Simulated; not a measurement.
**Single-point calculation, with input and output: NaI**

System: NaI (2 atoms in the cell).
Method: DFT r2SCAN, scalar-relativistic, plane waves, PAW, no spin polarisation.

The structure derives from an entry of the Crystallography Open Database.

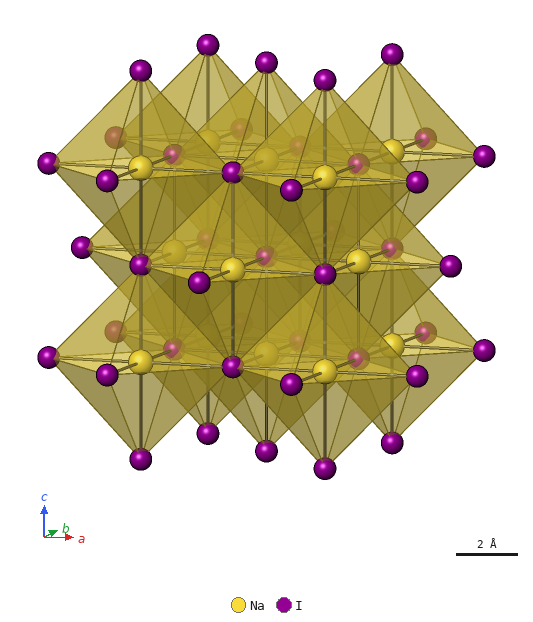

Fig. 1: The input geometry (polyhedral view of the cell 4 times as large as that of the calculation, set on its symmetry axes, seen slightly off an axis; polyhedra are completed across the faces of the cell). An atom can appear more than once, as a periodic image.

## Results in brief

```csv
quantity,value
outcome,converged
space group (tolerance 0.01 Å),Fm-3m (225)
electrons treated,26
free energy,−9019.6049 eV
Fermi energy,4.919 eV
gap on the k-point mesh,4.43 eV
pressure,−0.09 GPa
largest force (length of the vector),under 0.001 eV/Å
hardware,"4 threads of Arm Neoverse V1, 112 GiB of memory available, shared host"
wall time,2.5 s (CPU time 8.4 s)
peak memory,0.58 GiB
```

## Input
```yaml
crystal:
  lattice:
    - [0.0, 3.2364007687, 3.2364007687]
    - [3.2364007687, 0.0, 3.2364007687]
    - [3.2364007687, 3.2364007687, 0.0]
  atoms:
    - { symbol: Na, position: [0.0, 0.0, 0.0] }
    - { symbol: I, position: [0.5, 0.5, 0.5] }
basis:
  ecutwfc: 500
  ecutrho_ratio: 4
kpoints:
  mp_grid: { grid: [10, 10, 10] }
hamiltonian:
  xc: r2scan
scf:
  occupations: { method: gaussian, width: 0.05 }
output:
  forces: true
  stress: true
  eigenvalues: true
```

Run as:
```bash
dft run input.yaml --threads 4 --pin off --max-ram 9216MiB --backend cpu --events-out ev --progress --plain --runs-dir out
```

## The program's output
```
Engine: dft, aarch64-unknown-linux-gnu
Pseudopotentials: kind: paw
Pseudopotential: Na, paw, valence charge 9, recommended cutoff 500 eV (meta_gga), Na.paw
Pseudopotential: I, paw, valence charge 17, recommended cutoff 500 eV (meta_gga), I.paw
Functional definition: r2SCAN
  parameter k0 = 0.174
  parameter k1 = 0.065
  parameter a1 = 4.9479
  exchange = r2scan_x(k0 = k0, k1 = k1, a1 = a1)
  correlation = r2scan_c
Crystal: 2 atoms, lattice volume = 67.798 Å³
Basis set: ecut = 500 eV, 1759 PW (Γ), exchange–correlation on 144×144×144 points (64 copies of the dense FFT grid, shifted against one another)
Bands: 17, of which v1, the nominal top of the filled ones, is band 13 counted from 1 (12 counted from 0)
Symmetry: 48 space group operations
Space group: Fm-3m (ITA 225), of the structure as read, at distance tolerance 4.1e-5 Å
k-points: 47 of 1000
Non-local potential: Na, projectors of the file, l = 0: 3, l = 1: 2, l = 2: 1
Non-local potential: I, projectors of the file, l = 0: 2, l = 1: 2, l = 2: 2, l = 3: 2
PAW form: soft (Blöchl's): semilocal exchange-correlation on the pseudo side does not see the compensation charge
PAW frozen core: Na, regenerated for the run's functional (the file was generated under x = pbe(κ = 0.804, μ = 0.2195149727645171), c = pbe(β = 0.06672455060314922))
PAW frozen core: I, regenerated for the run's functional (the file was generated under x = pbe(κ = 0.804, μ = 0.2195149727645171), c = pbe(β = 0.06672455060314922))
PAW one-centre angular grid: Na, 302 points (default); XC on 339 of its mesh's 2595 points in the sphere
PAW one-centre angular grid: I, 590 points (default); XC on 160 Gauss nodes
Initial density: superposition of atomic densities (neutral atoms: chi_scale 0, normalization atom), corrected by the library's trained network
Initial wavefunctions: pseudopotential atomic-orbital guess
Functional: x = r2scan, c = r2scan; τ floored in thin density (d = 2e-4 eV/Å³)
SCF iter   1: F=—  HF=-9019.601925 eV  |F-HF|=—  |Δ(HF+E_count)|=         —  Δρ=5.21e-3  dr2=8.93e-3  dr2_τ=5.54e-4  ethr=1.77e-3  ⟨swp⟩=5.4  Hψ=4321  notcnv=0
preconditioner: auto → none  [insulator: Δε(μ)=4.407 eV  Ē_g=11.360 eV  σ=0.050 eV  W_gap=1.00  n_scr=14 (ndim 8)  ℏωp=12.8 eV  f_vac=0.072  D(μ)=0.00/eV (n_scr^D=0)  ε∞_Penn≈2.3]
SCF iter   2: F=—  HF=-9019.604561 eV  |F-HF|=—  |Δ(HF+E_count)|=   2.64e-3  Δρ=1.09e-3  dr2=4.82e-4  dr2_τ=1.92e-4  ethr=3.43e-5  ⟨swp⟩=2.6  Hψ=2000  notcnv=0
SCF iter   3: F=—  HF=-9019.604859 eV  |F-HF|=—  |Δ(HF+E_count)|=   2.97e-4  Δρ=3.25e-4  dr2=4.44e-5  dr2_τ=5.14e-6  ethr=1.86e-6  ⟨swp⟩=2.2  Hψ=1244  notcnv=0
SCF iter   4: F=—  HF=-9019.604920 eV  |F-HF|=—  |Δ(HF+E_count)|=   6.07e-5  Δρ=9.07e-5  dr2=7.54e-6  dr2_τ=2.46e-7  ethr=1.71e-7  ⟨swp⟩=2.0  Hψ=1410  notcnv=0
SCF iter   5: F=—  HF=-9019.604918 eV  |F-HF|=—  |Δ(HF+E_count)|=   1.39e-6  Δρ=1.66e-5  dr2=1.73e-7  dr2_τ=5.89e-9  ethr=2.90e-8  ⟨swp⟩=2.0  Hψ=1363  notcnv=0
SCF iter   6: F=-9019.604918 eV  HF=-9019.604918 eV  |F-HF|=1.33e-9  |Δ(HF+E_count)|=   5.83e-8  Δρ=1.60e-6  dr2=2.65e-9  dr2_τ=9.45e-11  ethr=3.85e-10  ⟨swp⟩=6.8  Hψ=3510  notcnv=0
SCF 1 converged in 6 iterations: F = -9019.604918 eV  dr2 = 2.65e-9
  greatest PAW one-centre occupation: 1.000 electrons in one spin orbital (limit 2), on the Na atom at site 0 (counted from 0), in its partial waves of l = 0
SCF converged after 6 iterations
Free energy (F): -9019.604918 eV
Harris-Foulkes:  -9019.604918 eV  (|F-HF|=1.33e-9)
Internal energy: -9019.604918 eV  (E = F + TS)
E sigma→0 (E₀):  -9019.604918 eV
Fermi energy:    4.919102 eV
--- Per-component energies (eV) ---
  E_band       = -640.812905
  E_kinetic    = 309.679272
  E_local      = -3352.022526  (includes V_loc(G=0)·N_el)
  E_nonlocal   = 25.909755
  E_hartree    = 1519.931980
  E_xc         = -157.875158
  E_vxc        = -195.257933  (∫ρ·V_xc dr)
  E_paw        = -5107.425414  (= ΣΔE_a)
  E_vpaw       = -482.213765  (= ΣTr[D̂ρ^β])
  E_aug_tail   = -0.000031  (compensation charges beyond the density's cutoff)
  E_vtau       = 13.231468  (kinetic-family band-sum trace: ∫τ·v_τ [+ j·A + Jᵃ·Aᵃ] dr)
  E_ewald      = -2257.849582
  E_core_change = 0.046786  (= ΣΔE_core)
  E_smearing   = -0.000000  (= −TS)
  E_closure    = 0.000000  (closes the sum)
  Σ components = -9019.604918   (vs F -9019.604918, Δ=0.00e0)
--- Forces (eV/Å), atoms counted from 1 ---
  atom   1  Na    -0.00000000     0.00000000    -0.00000000
  atom   2  I      0.00000000    -0.00000000    -0.00000000
  max |Σ_I F_I| component: 4.36e-29 eV/Å
--- Stress (GPa, compression-positive) ---
       -0.094338       0.000000       0.000000
       -0.000000      -0.094338      -0.000000
       -0.000000       0.000000      -0.094338
  P = ⅓ Tr σ = -0.0943 GPa (-0.943 kbar)
--- Band table (eV; the first three rows and the last of 47) ---
  k-point 0: bands = ["-50.0338", "-41.1985", "-41.1985", "-41.1936", "-41.1936", "-41.1936", "-20.4403", "-20.4403", "-20.4403", "-8.6354", "2.7041", "2.7041", "2.7041", "7.1335", "11.2437", "11.2437", "11.2437"]
  k-point 1: bands = ["-50.0337", "-41.1985", "-41.1985", "-41.1936", "-41.1936", "-41.1936", "-20.4408", "-20.4403", "-20.4403", "-8.6058", "2.4072", "2.6740", "2.6740", "7.4741", "10.9656", "11.3592", "11.3592"]
  k-point 2: bands = ["-50.0337", "-41.1985", "-41.1985", "-41.1936", "-41.1936", "-41.1936", "-20.4420", "-20.4403", "-20.4403", "-8.5262", "1.7677", "2.5977", "2.5977", "8.1251", "10.7431", "11.4380", "11.4380"]
  k-point 46: bands = ["-50.0337", "-41.1985", "-41.1984", "-41.1936", "-41.1935", "-41.1934", "-20.4433", "-20.4426", "-20.4420", "-8.2098", "1.1075", "1.4605", "1.7933", "9.0558", "10.1383", "11.4917", "11.6744"]
```

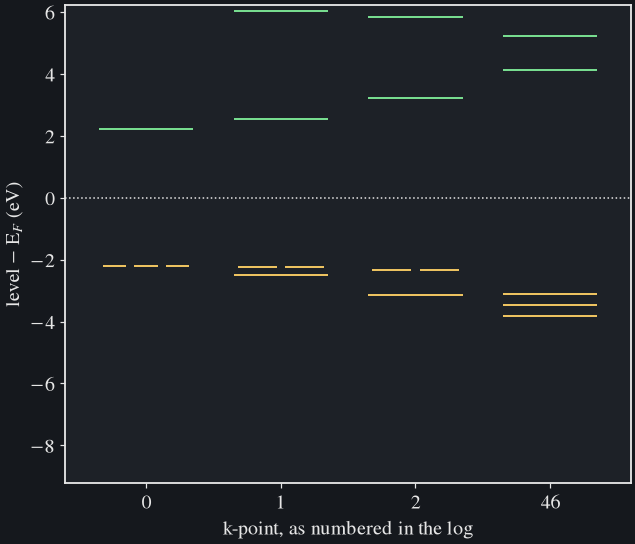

Fig. 2: Kohn–Sham levels near the Fermi level (dotted) at the few k-points that the log prints; levels within 0.02 eV of each other stand side by side. Among these points the highest filled and lowest empty levels are 4.43 eV apart, which is the gap on the mesh.
